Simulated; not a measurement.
**Run report: TiAl (charge +0.5), single-point calculation**

- system: TiAl (2 atoms in the cell, total charge +0.5)
- method: DFT PBE, scalar-relativistic, plane waves, PAW, no spin polarisation

The structure derives from an entry of the Crystallography Open Database. Figures and captions count atoms from 1; the log counts them from 0 in places.

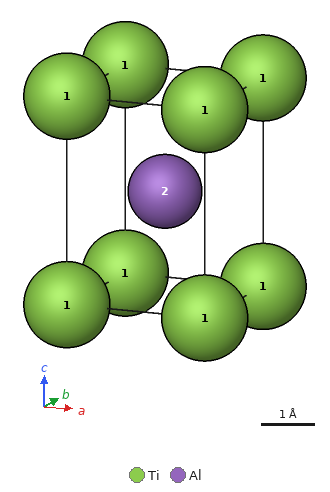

Figure 1. The structure (spheres-only view of the cell of the calculation, seen slightly off an axis; atoms are numbered from 1 in the order of the input).

The input
```yaml
crystal:
  lattice:
    - [2.8373, 0.0, 0.0]
    - [0.0, 2.8373, 0.0]
    - [0.0, 0.0, 4.0591]
  atoms:
    - { symbol: Ti, position: [0.0, 0.0, 0.0] }
    - { symbol: Al, position: [0.5, 0.5, 0.5] }
total_charge: 0.5
basis:
  ecutwfc: 420
  fft_grid_basis: typed
kpoints:
  mp_grid: { grid: [12, 12, 8] }
hamiltonian:
  xc: pbe
scf:
  occupations: { method: gaussian, width: 0.05 }
output:
  forces: true
  stress: true
  eigenvalues: true
  bader: true
  write_density: true
  volumetric_format: npy
```

Hardware: 1 thread of Arm Neoverse V1, 24 GiB of memory available, shared host.

Launch command:
```bash
dft run input.yaml --threads 1 --pin off --max-ram 2560MiB --backend cpu --events-out ev --progress --plain --runs-dir out
```

The program's output
```
Engine: dft, aarch64-unknown-linux-gnu
Pseudopotentials: kind: paw
Pseudopotential: Ti, paw, valence charge 12, recommended cutoff 420 eV (normal), Ti.paw
Pseudopotential: Al, paw, valence charge 3, recommended cutoff 420 eV (normal), Al.paw
Functional definition: PBE
  parameter kappa = 0.804
  parameter beta = 0.06672455060314922
  exchange = pbe_x(kappa = kappa, mu = beta*pi^2/3)
  correlation = pbe_c(beta = beta)
Crystal: 2 atoms, lattice volume = 32.677 Å³
Basis set: ecut = 420 eV, 657 PW (Γ), exchange–correlation on 40×40×60 points (8 copies of the dense FFT grid, shifted against one another)
Bands: 12, of which v1, the nominal top of the filled ones, is band 7 counted from 1 (6 counted from 0)
Symmetry: 16 space group operations
Space group: P4/mmm (ITA 123), of the structure as read, at distance tolerance 3.2e-5 Å
k-points: 140 of 1152
Non-local potential: Ti, projectors of the file, l = 0: 3, l = 1: 2, l = 2: 3, l = 3: 1
Non-local potential: Al, projectors of the file, l = 0: 2, l = 1: 2, l = 2: 1
PAW form: soft (Blöchl's): semilocal exchange-correlation on the pseudo side does not see the compensation charge
PAW one-centre angular grid: Ti, 590 points (default); XC on 64 Gauss nodes
PAW one-centre angular grid: Al, 110 points (default); XC on 64 Gauss nodes
Initial density: superposition of atomic densities (neutral atoms scaled as one to the charged cell's electrons: chi_scale 0, normalization atom), corrected by the library's trained network
Initial wavefunctions: pseudopotential atomic-orbital guess
Functional: x = pbe(κ = 0.804, μ = 0.2195149727645171), c = pbe(β = 0.06672455060314922)
SCF iter   1: F=—  HF=-3045.138152 eV  |F-HF|=—  |Δ(HF+E_count)|=         —  Δρ=1.48e-1  dr2=1.05e1  ethr=1.77e-3  ⟨swp⟩=4.9  Hψ=8452  notcnv=0
preconditioner: auto → none  [metal: Δε(μ)=0.002 eV  Ē_g=4.251 eV  σ=0.050 eV  W_gap=0.02  n_scr=6 (ndim 8)  ℏωp=16.6 eV  f_vac=0.000  D(μ)=2.88/eV (n_scr^D=36)  sad-step TF]
SCF iter   2: F=—  HF=-3044.181594 eV  |F-HF|=—  |Δ(HF+E_count)|=   9.57e-1  Δρ=9.11e-2  dr2=4.57e0  ethr=1.77e-3  ⟨swp⟩=3.0  Hψ=4355  notcnv=0  defer=71
SCF iter   3: F=—  HF=-3043.398666 eV  |F-HF|=—  |Δ(HF+E_count)|=   7.83e-1  Δρ=2.36e-2  dr2=2.00e-1  ethr=1.77e-3  ⟨swp⟩=3.7  Hψ=3586  notcnv=0  defer=70
SCF iter   4: F=—  HF=-3043.347363 eV  |F-HF|=—  |Δ(HF+E_count)|=   5.13e-2  Δρ=6.78e-3  dr2=2.43e-2  ethr=1.38e-3  ⟨swp⟩=2.3  Hψ=3518  notcnv=0  defer=71
SCF iter   5: F=—  HF=-3043.343624 eV  |F-HF|=—  |Δ(HF+E_count)|=   3.74e-3  Δρ=9.46e-4  dr2=2.91e-4  ethr=1.68e-4  ⟨swp⟩=2.1  Hψ=2475  notcnv=0  defer=71
SCF iter   6: F=—  HF=-3043.343671 eV  |F-HF|=—  |Δ(HF+E_count)|=   4.77e-5  Δρ=2.78e-4  dr2=2.39e-5  ethr=2.01e-6  ⟨swp⟩=2.8  Hψ=2587  notcnv=0  defer=71
SCF iter   7: F=—  HF=-3043.343689 eV  |F-HF|=—  |Δ(HF+E_count)|=   1.72e-5  Δρ=3.03e-5  dr2=2.71e-7  ethr=1.65e-7  ⟨swp⟩=2.6  Hψ=2387  notcnv=0  defer=71
SCF iter   8: F=-3043.343688 eV  HF=-3043.343688 eV  |F-HF|=6.02e-9  |Δ(HF+E_count)|=   8.09e-8  Δρ=4.92e-6  dr2=7.60e-9  ethr=6.90e-10  ⟨swp⟩=6.6  Hψ=7615  notcnv=0
SCF 1 converged in 8 iterations: F = -3043.343688 eV  dr2 = 7.60e-9
  greatest PAW one-centre occupation: 0.999 electrons in one spin orbital (limit 2), on the Ti atom at site 0 (counted from 0), in its partial waves of l = 0
SCF converged after 8 iterations
Free energy (F): -3043.343688 eV
Harris-Foulkes:  -3043.343688 eV  (|F-HF|=6.02e-9)
Internal energy: -3043.340190 eV  (E = F + TS)
E sigma→0 (E₀):  -3043.341939 eV
Entropy (-TS):   -0.003498 eV (-1.749 meV/atom)
Fermi energy:    10.595103 eV
--- Per-component energies (eV) ---
  E_band       = -173.642421
  E_kinetic    = 288.046968
  E_local      = -1075.772972  (includes V_loc(G=0)·N_el)
  E_nonlocal   = 17.081505
  E_hartree    = 457.663574
  E_xc         = -132.816902
  E_vxc        = -145.172081  (∫ρ·V_xc dr)
  E_paw        = -1513.962071  (= ΣΔE_a)
  E_vpaw       = -173.150293  (= ΣTr[D̂ρ^β])
  E_aug_tail   = 0.000118  (compensation charges beyond the density's cutoff)
  E_ewald      = -1083.580411
  E_smearing   = -0.003498  (= −TS)
  E_closure    = -0.000000  (closes the sum)
  E_deformation_potential = 9.804115  (in the stress; not in F)
  Σ components = -3043.343688   (vs F -3043.343688, Δ=0.00e0)
--- Forces (eV/Å), atoms counted from 1 ---
  atom   1  Ti    -0.00000000    -0.00000000     0.00000000
  atom   2  Al     0.00000000    -0.00000000     0.00000000
  max |Σ_I F_I| component: 1.60e-31 eV/Å
--- Stress (GPa, compression-positive) ---
       15.812372       0.000000       0.000000
        0.000000      15.812372       0.000000
        0.000000       0.000000      15.686152
  P = ⅓ Tr σ = 15.7703 GPa (157.703 kbar)
--- Band table (eV; the first three rows and the last of 140) ---
  k-point 0: bands = ["-46.1059", "-22.4503", "-22.0760", "-22.0760", "2.1557", "9.0809", "9.9115", "10.8142", "12.7939", "12.7939", "13.8375", "17.0442"]
  k-point 1: bands = ["-46.1059", "-22.4527", "-22.0759", "-22.0759", "2.2995", "8.5543", "9.9332", "10.9791", "12.7429", "12.7429", "13.8394", "17.5616"]
  k-point 2: bands = ["-46.1057", "-22.4583", "-22.0757", "-22.0757", "2.7098", "7.4712", "9.9870", "11.2182", "12.6260", "12.6260", "13.8439", "18.7893"]
  k-point 139: bands = ["-46.0004", "-22.4533", "-22.4533", "-22.3590", "8.4137", "8.7238", "8.7238", "12.8315", "12.8608", "13.8792", "14.6856", "15.1449"]
--- Bader charges: 2 sites ---
  site symbol  charge [e]  shift [e]
     0     Ti      0.9103     0.0001
     1     Al     -0.4103     0.0001
  estimated error of the sums over rays = 4.6e-4 e
```

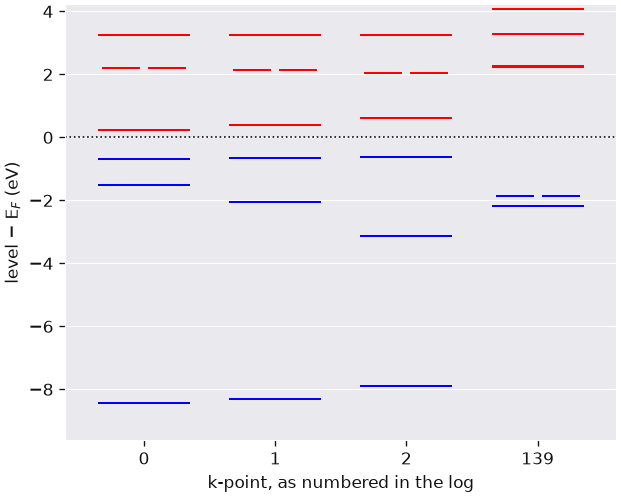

Figure 2. Kohn–Sham levels near the Fermi level (dotted) at the few k-points that the log prints; levels within 0.02 eV of each other stand side by side. The system is metallic on the full mesh.

Summary

| quantity | value |
| --- | --- |
| outcome | converged |
| space group (tolerance 0.01 Å) | P4/mmm (123) |
| electrons treated | 14.500 |
| free energy | −3043.3437 eV |
| Fermi energy | 10.595 eV |
| gap on the k-point mesh | none (metallic) |
| pressure | 15.77 GPa |
| largest force (length of the vector) | under 0.001 eV/Å |
| wall time | 12 s |
| peak memory | 0.33 GiB |
